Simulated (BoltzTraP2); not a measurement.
# Cs₂O: Seebeck coefficient across the gap

Cs₂O, trigonal, space group R3̄m (No. 166); a = 4.004 Å and c = 19.421 Å. Bands from the unnamed code with LDA, interpolated and summed by BoltzTraP2 with a constant relaxation time.

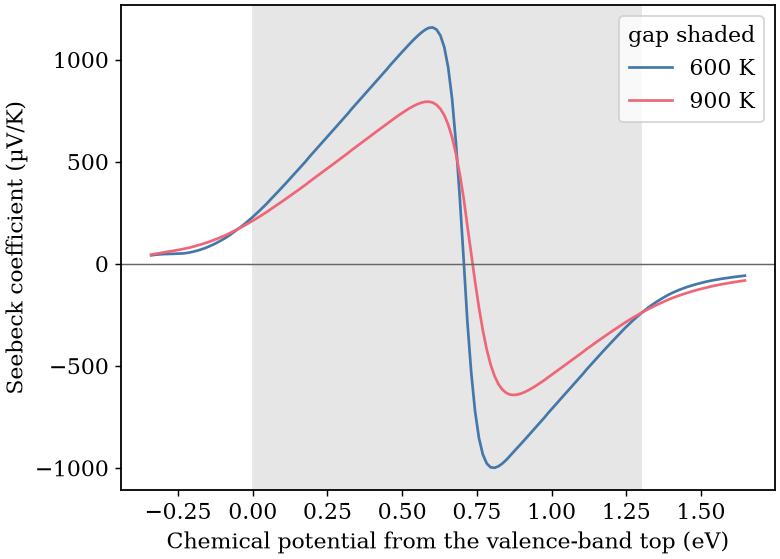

At 600 K S reaches 1158 µV/K on the hole side of the gap and −999 µV/K on the electron side. It passes through zero at 0.71 eV, where the parts of holes and electrons cancel, close to the middle of the gap. The rule of Goldsmid and Sharp, E_g ≈ 2e|S|T at the largest |S|, gives 1.39 eV; the gap of these bands is 1.30 eV. LDA tends to make gaps too small, and the peaks with them.

Values given without a source come from calculations.

Wall times in the study that this comes from, which may hold more runs than are used here (LDA, Cs2O, 3 atoms), all on 2 threads of Arm Neoverse V2, shared host:

| program | run | k-mesh | cutoff | dense mesh | wall time |
| --- | --- | --- | --- | --- | --- |
| unnamed code | cell relaxation | 9×9×9 | 420 eV | – | 14 s |
| unnamed code | SCF, dense-mesh levels and bands, from a saved state | 9×9×9 | 420 eV | 18×18×18 | 18 s |
| BoltzTraP2 | BoltzTraP2 interpolation and integration | – | – | 18×18×18 | 5.2 s |
